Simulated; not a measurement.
Molecular dynamics of C3H5B (part 1 of 3)

- system: C3H5B, SMILES BCC#C
- method: UKS BLYP/6-31G*

The geometry comes from this level: PBE0-D4/def2-TZVP. Figures and captions count atoms from 1; the log counts them from 0 in places.

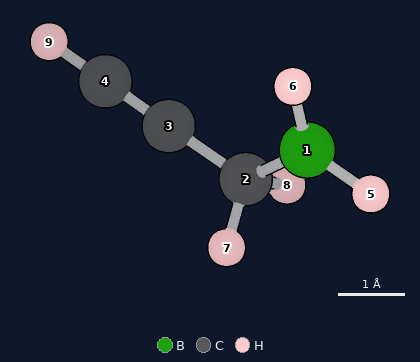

*The input geometry (ball-and-stick view, seen at a tilt; atoms are numbered from 1 in the order of the input).*

Bond lengths as drawn: B–C 1.56 Å, B–H 1.19 to 1.20 Å, C–C 1.20 to 1.45 Å and C–H 1.06 to 1.10 Å.

### Summary

| quantity | value |
| --- | --- |
| outcome | finished |
| mean temperature over the second half | 515 K |
| trajectory | 50 steps, 50 fs |
| ensemble | nve |
| temperature in the input | 1000 K |
| time step | 1 fs |
| potential energy (last step) | −3863.3658 eV |
| SCF solution under orbital rotations (last step) | stable |
| largest force (length of the vector) (last step) | 2.613 eV/Å |
| dipole moment (last step) | 0.90 D |
| hardware | 2 threads of INTEL XEON PLATINUM @ 2.10GHz, 23 GiB of memory available, shared host |
| wall time | 37 s (CPU time 70 s) |
| peak memory | 0.38 GiB |

### Remarks

So short a trajectory is not equilibrated.

### The input
```yaml
crystal:
  periodic: [false, false, false]
  atoms:
    - {symbol: B, position_ang: [-0.396789, 0.893414, -1.155045]}
    - {symbol: C, position_ang: [0.306778, -0.329879, -0.485412]}
    - {symbol: C, position_ang: [0.173479, -0.490161, 0.947704]}
    - {symbol: C, position_ang: [0.051673, -0.606489, 2.136333]}
    - {symbol: H, position_ang: [-0.286199, 1.018212, -2.340233]}
    - {symbol: H, position_ang: [-1.026591, 1.690554, -0.528477]}
    - {symbol: H, position_ang: [1.369212, -0.280574, -0.771511]}
    - {symbol: H, position_ang: [-0.047876, -1.230691, -1.010095]}
    - {symbol: H, position_ang: [-0.055186, -0.710684, 3.189739]}
basis:
  gaussian: {orbitals: "6-31G*"}
magnetization: {spin_polarized: true, initial_magnetization: 0}
hamiltonian: {xc: {name: BLYP}}
md: {timestep: 1 fs, n_steps: 50, ensemble: nve, temperature: 1000, initial_velocities: maxwell_boltzmann, seed: 251}
```

Command:
```bash
dft run in.yaml --threads 2 --pin off --events-out ev --progress --plain --max-ram 4352MiB
```

### The program's output
```
Functional definition: BLYP
  name "BLYP"
  cite "Becke, Phys. Rev. A 38, 3098 (1988) doi:10.1103/PhysRevA.38.3098"
  cite "Lee, Yang & Parr, Phys. Rev. B 37, 785 (1988) doi:10.1103/PhysRevB.37.785"
  parameter beta = 0.0042
  parameter a = 0.04918
  parameter b = 0.132
  parameter c = 0.2533
  parameter d = 0.349
  exchange = b88_x(beta = beta)
  correlation = lyp_c(a = a, b = b, c = c, d = d)
854 factors; their error is unknown
mean field evaluation 1: about -3856.7011 eV, gradient 3.7e1 eV
mean field evaluation 2: about -3853.5480 eV, gradient 4.4e1 eV
mean field evaluation 4: about -3863.7697 eV, gradient 6.6e0 eV
mean field evaluation 8: about -3863.9817 eV, gradient 4.2e-2 eV
mean field evaluation 16: about -3863.9269 eV, gradient 4.4e-5 eV
mean field -3863.92687548 eV, -141.9966936101 hartree, gradient 4.4e-5 eV, S^2 0.000000; 0 other end points of the search recorded, 0 dependent functions left out
the calculation of the forces begins
reference -3863.92716080 eV, -141.9967040956 hartree; 14, 14 occupied and 56, 56 virtual orbitals, 854 factors
md step     0: t =     0.00 fs  T =  1000.0 K  F+E_penalty+E_count = -3863.92687548 eV  E_kin = 0.904820 eV  conserved = -3863.02205549 eV  (28 SCF iters)
these checks for a lower state are left out or cut short: starts, cluster_reference, orbital_swaps, neighbouring_geometries, increment
854 factors; their error is unknown
mean field -3863.85278973 eV, -141.9939710090 hartree, gradient 1.8e-5 eV, S^2 0.000000; 0 other end points of the search recorded, 0 dependent functions left out
the calculation of the forces begins
reference -3863.85307338 eV, -141.9939814332 hartree; 14, 14 occupied and 56, 56 virtual orbitals, 854 factors
md step     1: t =     1.00 fs  T =   922.6 K  F+E_penalty+E_count = -3863.85278973 eV  E_kin = 0.834821 eV  conserved = -3863.01796896 eV  (31 SCF iters)
[... from here on the SCF iterations and repeated set-up lines of each step are left out, up to the last step ...]
md step     2: t =     2.00 fs  T =   736.6 K  F+E_penalty+E_count = -3863.67502108 eV  E_kin = 0.666525 eV  conserved = -3863.00849566 eV  (31 SCF iters)
md step     3: t =     3.00 fs  T =   578.1 K  F+E_penalty+E_count = -3863.52823812 eV  E_kin = 0.523071 eV  conserved = -3863.00516670 eV  (31 SCF iters)
md step     4: t =     4.00 fs  T =   504.5 K  F+E_penalty+E_count = -3863.46521035 eV  E_kin = 0.456442 eV  conserved = -3863.00876817 eV  (32 SCF iters)
md step     5: t =     5.00 fs  T =   472.6 K  F+E_penalty+E_count = -3863.43912422 eV  E_kin = 0.427661 eV  conserved = -3863.01146273 eV  (32 SCF iters)
md step     6: t =     6.00 fs  T =   434.0 K  F+E_penalty+E_count = -3863.40473208 eV  E_kin = 0.392673 eV  conserved = -3863.01205955 eV  (32 SCF iters)
md step     7: t =     7.00 fs  T =   371.4 K  F+E_penalty+E_count = -3863.34794246 eV  E_kin = 0.336039 eV  conserved = -3863.01190302 eV  (33 SCF iters)
md step     8: t =     8.00 fs  T =   295.0 K  F+E_penalty+E_count = -3863.27578927 eV  E_kin = 0.266878 eV  conserved = -3863.00891088 eV  (32 SCF iters)
md step     9: t =     9.00 fs  T =   263.0 K  F+E_penalty+E_count = -3863.24114094 eV  E_kin = 0.237996 eV  conserved = -3863.00314539 eV  (33 SCF iters)
md step    10: t =    10.00 fs  T =   357.5 K  F+E_penalty+E_count = -3863.32694023 eV  E_kin = 0.323513 eV  conserved = -3863.00342682 eV  (33 SCF iters)
md step    11: t =    11.00 fs  T =   565.8 K  F+E_penalty+E_count = -3863.52451611 eV  E_kin = 0.511978 eV  conserved = -3863.01253811 eV  (32 SCF iters)
md step    12: t =    12.00 fs  T =   752.8 K  F+E_penalty+E_count = -3863.70128065 eV  E_kin = 0.681170 eV  conserved = -3863.02011099 eV  (31 SCF iters)
md step    13: t =    13.00 fs  T =   799.4 K  F+E_penalty+E_count = -3863.74285387 eV  E_kin = 0.723320 eV  conserved = -3863.01953355 eV  (31 SCF iters)
md step    14: t =    14.00 fs  T =   711.7 K  F+E_penalty+E_count = -3863.65614960 eV  E_kin = 0.643939 eV  conserved = -3863.01221096 eV  (31 SCF iters)
md step    15: t =    15.00 fs  T =   598.3 K  F+E_penalty+E_count = -3863.54747617 eV  E_kin = 0.541361 eV  conserved = -3863.00611478 eV  (31 SCF iters)
md step    16: t =    16.00 fs  T =   550.5 K  F+E_penalty+E_count = -3863.50559258 eV  E_kin = 0.498101 eV  conserved = -3863.00749135 eV  (31 SCF iters)
md step    17: t =    17.00 fs  T =   557.2 K  F+E_penalty+E_count = -3863.51597923 eV  E_kin = 0.504176 eV  conserved = -3863.01180315 eV  (30 SCF iters)
md step    18: t =    18.00 fs  T =   552.8 K  F+E_penalty+E_count = -3863.51458821 eV  E_kin = 0.500176 eV  conserved = -3863.01441254 eV  (32 SCF iters)
md step    19: t =    19.00 fs  T =   489.8 K  F+E_penalty+E_count = -3863.45784380 eV  E_kin = 0.443140 eV  conserved = -3863.01470393 eV  (32 SCF iters)
md step    20: t =    20.00 fs  T =   369.9 K  F+E_penalty+E_count = -3863.34520944 eV  E_kin = 0.334715 eV  conserved = -3863.01049424 eV  (32 SCF iters)
md step    21: t =    21.00 fs  T =   269.0 K  F+E_penalty+E_count = -3863.24683742 eV  E_kin = 0.243409 eV  conserved = -3863.00342837 eV  (31 SCF iters)
md step    22: t =    22.00 fs  T =   289.9 K  F+E_penalty+E_count = -3863.26541915 eV  E_kin = 0.262345 eV  conserved = -3863.00307417 eV  (30 SCF iters)
md step    23: t =    23.00 fs  T =   439.6 K  F+E_penalty+E_count = -3863.40705934 eV  E_kin = 0.397723 eV  conserved = -3863.00933595 eV  (31 SCF iters)
md step    24: t =    24.00 fs  T =   622.3 K  F+E_penalty+E_count = -3863.57804234 eV  E_kin = 0.563069 eV  conserved = -3863.01497301 eV  (32 SCF iters)
md step    25: t =    25.00 fs  T =   740.4 K  F+E_penalty+E_count = -3863.68724207 eV  E_kin = 0.669940 eV  conserved = -3863.01730167 eV  (31 SCF iters)
md step    26: t =    26.00 fs  T =   755.0 K  F+E_penalty+E_count = -3863.69809065 eV  E_kin = 0.683159 eV  conserved = -3863.01493123 eV  (31 SCF iters)
md step    27: t =    27.00 fs  T =   704.9 K  F+E_penalty+E_count = -3863.64701152 eV  E_kin = 0.637764 eV  conserved = -3863.00924779 eV  (31 SCF iters)
md step    28: t =    28.00 fs  T =   671.8 K  F+E_penalty+E_count = -3863.61471590 eV  E_kin = 0.607834 eV  conserved = -3863.00688208 eV  (31 SCF iters)
md step    29: t =    29.00 fs  T =   688.8 K  F+E_penalty+E_count = -3863.63394091 eV  E_kin = 0.623197 eV  conserved = -3863.01074365 eV  (31 SCF iters)
md step    30: t =    30.00 fs  T =   702.6 K  F+E_penalty+E_count = -3863.65111330 eV  E_kin = 0.635759 eV  conserved = -3863.01535416 eV  (32 SCF iters)
md step    31: t =    31.00 fs  T =   644.3 K  F+E_penalty+E_count = -3863.59901506 eV  E_kin = 0.582993 eV  conserved = -3863.01602168 eV  (32 SCF iters)
md step    32: t =    32.00 fs  T =   506.6 K  F+E_penalty+E_count = -3863.46997956 eV  E_kin = 0.458361 eV  conserved = -3863.01161866 eV  (32 SCF iters)
md step    33: t =    33.00 fs  T =   360.6 K  F+E_penalty+E_count = -3863.33240865 eV  E_kin = 0.326266 eV  conserved = -3863.00614275 eV  (31 SCF iters)
md step    34: t =    34.00 fs  T =   291.5 K  F+E_penalty+E_count = -3863.26909566 eV  E_kin = 0.263774 eV  conserved = -3863.00532159 eV  (32 SCF iters)
md step    35: t =    35.00 fs  T =   321.6 K  F+E_penalty+E_count = -3863.29825191 eV  E_kin = 0.290981 eV  conserved = -3863.00727061 eV  (33 SCF iters)
md step    36: t =    36.00 fs  T =   417.2 K  F+E_penalty+E_count = -3863.38822216 eV  E_kin = 0.377521 eV  conserved = -3863.01070097 eV  (32 SCF iters)
md step    37: t =    37.00 fs  T =   514.4 K  F+E_penalty+E_count = -3863.48077582 eV  E_kin = 0.465444 eV  conserved = -3863.01533176 eV  (32 SCF iters)
md step    38: t =    38.00 fs  T =   544.1 K  F+E_penalty+E_count = -3863.50856402 eV  E_kin = 0.492357 eV  conserved = -3863.01620728 eV  (32 SCF iters)
md step    39: t =    39.00 fs  T =   504.1 K  F+E_penalty+E_count = -3863.46615114 eV  E_kin = 0.456100 eV  conserved = -3863.01005122 eV  (31 SCF iters)
md step    40: t =    40.00 fs  T =   487.9 K  F+E_penalty+E_count = -3863.44599964 eV  E_kin = 0.441440 eV  conserved = -3863.00455965 eV  (31 SCF iters)
md step    41: t =    41.00 fs  T =   567.4 K  F+E_penalty+E_count = -3863.52312208 eV  E_kin = 0.513414 eV  conserved = -3863.00970854 eV  (33 SCF iters)
md step    42: t =    42.00 fs  T =   672.5 K  F+E_penalty+E_count = -3863.62644824 eV  E_kin = 0.608503 eV  conserved = -3863.01794492 eV  (33 SCF iters)
md step    43: t =    43.00 fs  T =   682.1 K  F+E_penalty+E_count = -3863.63612120 eV  E_kin = 0.617168 eV  conserved = -3863.01895273 eV  (33 SCF iters)
md step    44: t =    44.00 fs  T =   574.1 K  F+E_penalty+E_count = -3863.53245299 eV  E_kin = 0.519497 eV  conserved = -3863.01295633 eV  (31 SCF iters)
md step    45: t =    45.00 fs  T =   433.2 K  F+E_penalty+E_count = -3863.39944981 eV  E_kin = 0.391928 eV  conserved = -3863.00752190 eV  (33 SCF iters)
md step    46: t =    46.00 fs  T =   339.0 K  F+E_penalty+E_count = -3863.31508318 eV  E_kin = 0.306701 eV  conserved = -3863.00838226 eV  (32 SCF iters)
md step    47: t =    47.00 fs  T =   292.2 K  F+E_penalty+E_count = -3863.27419644 eV  E_kin = 0.264398 eV  conserved = -3863.00979853 eV  (33 SCF iters)
md step    48: t =    48.00 fs  T =   277.1 K  F+E_penalty+E_count = -3863.25866998 eV  E_kin = 0.250731 eV  conserved = -3863.00793887 eV  (32 SCF iters)
md step    49: t =    49.00 fs  T =   311.4 K  F+E_penalty+E_count = -3863.28955185 eV  E_kin = 0.281728 eV  conserved = -3863.00782362 eV  (33 SCF iters)
these checks for a lower state are left out or cut short: starts, cluster_reference, orbital_swaps, neighbouring_geometries, increment
854 factors; their error is unknown
mean field -3863.36550642 eV, -141.9760636778 hartree, gradient 1.9e-5 eV, S^2 0.000000; 0 other end points of the search recorded, 0 dependent functions left out
the calculation of the forces begins
reference -3863.36579720 eV, -141.9760743638 hartree; 14, 14 occupied and 56, 56 virtual orbitals, 854 factors
854 factors; their error is unknown
mean field evaluation 416: about -3863.3655 eV, gradient 1.1e-2 eV
mean field -3863.36550642 eV, -141.9760636778 hartree, gradient 2.0e-5 eV, S^2 0.000000; 1 other end points of the search recorded, 0 dependent functions left out
the calculation of the forces begins
reference -3863.36579720 eV, -141.9760743638 hartree; 14, 14 occupied and 56, 56 virtual orbitals, 854 factors
md step    50: t =    50.00 fs  T =   390.8 K  F+E_penalty+E_count = -3863.36550642 eV  E_kin = 0.353629 eV  conserved = -3863.01187751 eV  (30 SCF iters)
```

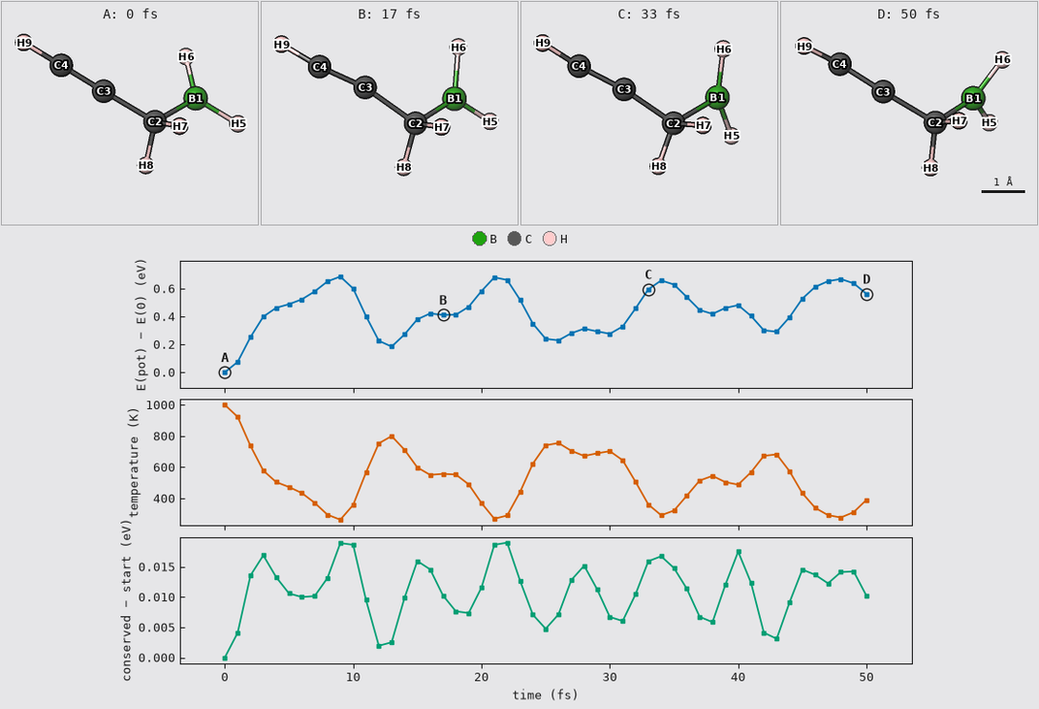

*Frames of the molecular dynamics (ball-and-stick, seen at a tilt) above the curves, on which the letters mark them.*

The trajectory kept here has 51 frames over 50 fs. The temperature starts at 1000 K, ranges from 263 to 1000 K and averages 515 K over the second half. The potential energy ends 0.561 eV above its first value. The conserved quantity stays within 0.019 eV. After an unweighted best fit of the last frame on the first, the root-mean-square displacement is 0.49 Å, and H5 has moved furthest (0.97 Å).

```
Total energy: -3863.36579720 eV, -141.9760743638 hartree
Atom 0 at    -0.428656     0.857554    -1.126484 Å, force    -0.956236     0.882171    -1.780873 eV/Å
Atom 1 at     0.358481    -0.291344    -0.506315 Å, force     2.377844    -0.932982     0.548285 eV/Å
Atom 2 at     0.233658    -0.501376     0.956088 Å, force    -0.943788    -0.085503    -0.294461 eV/Å
Atom 3 at    -0.059454    -0.616299     2.142723 Å, force     0.640154    -0.069235    -0.642689 eV/Å
Atom 4 at    -1.221791     0.765037    -2.046428 Å, force    -0.090262    -0.827312     0.359168 eV/Å
Atom 5 at    -0.239593     1.989752    -1.065374 Å, force     0.608869     1.387744     1.027284 eV/Å
Atom 6 at     1.520654    -0.069459    -0.596932 Å, force    -1.702200    -0.165756    -0.418186 eV/Å
Atom 7 at     0.135377    -1.171679    -1.156645 Å, force     0.311700    -0.222192     0.805556 eV/Å
Atom 8 at     0.091467    -0.850908     3.171543 Å, force    -0.246081     0.033065     0.395918 eV/Å
Dipole moment:     0.155168    -0.088064    -0.059973 e Å
```

### Trajectory as extended XYZ (Å, eV, eV/Å), 48 of the 51 frames kept, from step=0 to step=50
```
9
Properties=species:S:1:pos:R:3:forces:R:3 step=0 time_fs=0.0 energy=-3863.92688 temperature=1000.0
B    -0.3968    0.8934   -1.1550   -0.1037   0.1935  -0.1400
C     0.3068   -0.3299   -0.4854   -0.0053   0.0120  -0.0215
C     0.1735   -0.4902    0.9477    0.1175   0.1219  -1.1858
C     0.0517   -0.6065    2.1363   -0.1460  -0.1715   1.5536
H    -0.2862    1.0182   -2.3402   -0.0010   0.0391  -0.1578
H    -1.0266    1.6906   -0.5285   -0.0905   0.1222   0.0547
H     1.3692   -0.2806   -0.7715    0.3544   0.0032  -0.1683
H    -0.0479   -1.2307   -1.0101   -0.0900  -0.2954  -0.2430
H    -0.0552   -0.7107    3.1897   -0.0353  -0.0250   0.3081
9
Properties=species:S:1:pos:R:3:forces:R:3 step=1 time_fs=1.0 energy=-3863.85279 temperature=922.6
B    -0.3955    0.8996   -1.1614   -0.4726  -0.0403   1.7391
C     0.3075   -0.3330   -0.4811    0.7668   0.2455  -0.6512
C     0.1698   -0.4825    0.9456    0.3124   0.0757  -0.9097
C     0.0548   -0.6107    2.1352   -0.1722  -0.1350   1.2759
H    -0.2973    0.9518   -2.3040    0.0067   0.3665  -1.4284
H    -1.0246    1.6887   -0.4680    0.2838  -0.1650  -0.5324
H     1.3947   -0.2685   -0.8226   -0.6061  -0.0842   0.3381
H    -0.0420   -1.2447   -0.9923   -0.0860  -0.2258  -0.2755
H    -0.0930   -0.7111    3.1807   -0.0327  -0.0374   0.4440
9
Properties=species:S:1:pos:R:3:forces:R:3 step=2 time_fs=2.0 energy=-3863.67502 temperature=736.6
B    -0.3946    0.9058   -1.1661   -0.6948  -0.2348   3.2060
C     0.3089   -0.3359   -0.4773    1.1738   0.3697  -1.2508
C     0.1663   -0.4748    0.9428    0.4713  -0.0036  -0.4251
C     0.0577   -0.6150    2.1352   -0.2073  -0.0920   1.0070
H    -0.3083    0.8889   -2.2814   -0.0233   0.5479  -2.3932
H    -1.0199    1.6852   -0.4126    0.5445  -0.3319  -1.0344
H     1.4145   -0.2573   -0.8704   -1.2131  -0.1600   0.7604
H    -0.0370   -1.2608   -0.9771   -0.0456  -0.0648  -0.2586
H    -0.1311   -0.7119    3.1760   -0.0056  -0.0306   0.3888
```

Hardware: 2 threads of Intel Xeon Platinum 8581C. The machine was shared with other jobs. The program was a development build.
